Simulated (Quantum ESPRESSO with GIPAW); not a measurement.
# Al₅C₃N: ¹⁵N shift tensor and powder pattern

Al₅C₃N, hexagonal, space group P6₃/mmc (No. 194). GIPAW with PBEsol, as programmed for Quantum ESPRESSO, gave the shielding tensors, after the atoms had been relaxed in the given cell. The plot shows what the N site would give in a powder that doesn't spin, from the shielding tensor alone; couplings to other nuclei are left out, and 0.70 ppm of broadening is added. No reference line is used, so all values count from the isotropic shift.

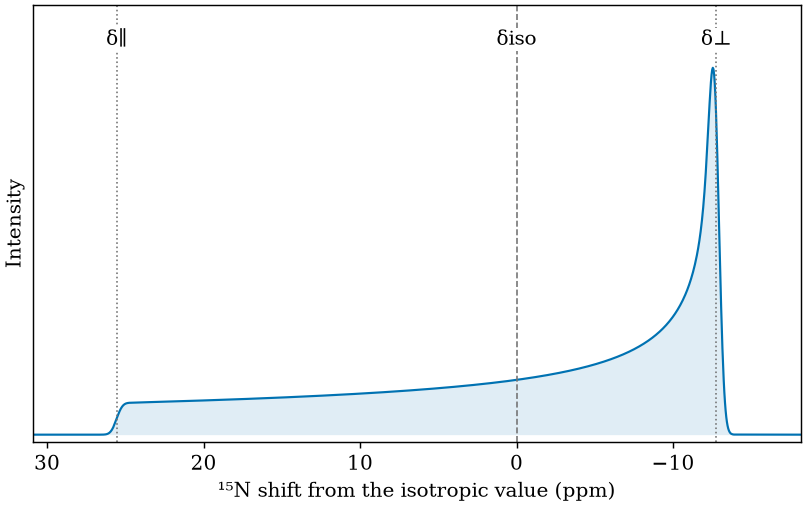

Each N atom has five Al at 1.93 to 2.02 Å. Two of the three principal shifts coincide, so the pattern has one high edge at δ⊥ = −12.8 ppm, where the field lies across the unique axis, and runs out at δ∥ = 25.6 ppm, where it lies along it. Far more crystallites have the axis across the field than along it, which is why the edge at δ⊥ is the high one. The span is 38.4 ppm. Fast spinning at the magic angle would gather all this into one line at zero, the mean of the three. The structure is taken as given: this run doesn't tell whether it is the form that the compound takes at room conditions.

Values given without a source come from calculations.

Wall times in the study that this comes from, which may hold more runs than are used here (PBEsol, Al5C3N, 18 atoms, k-mesh 10×10×2, cutoff 55 Ry), all on 4 MPI ranks of Arm Neoverse V1, shared host:

| program | run | wall time |
| --- | --- | --- |
| Quantum ESPRESSO | SCF | 2.7 min |
| Quantum ESPRESSO's gipaw.x | NMR shieldings | 30 min |

Each time is that of one step. Some steps read the files of earlier runs, which need not all be listed here.

[This study's Quantum ESPRESSO runs used a patched development version (8.0dev).]
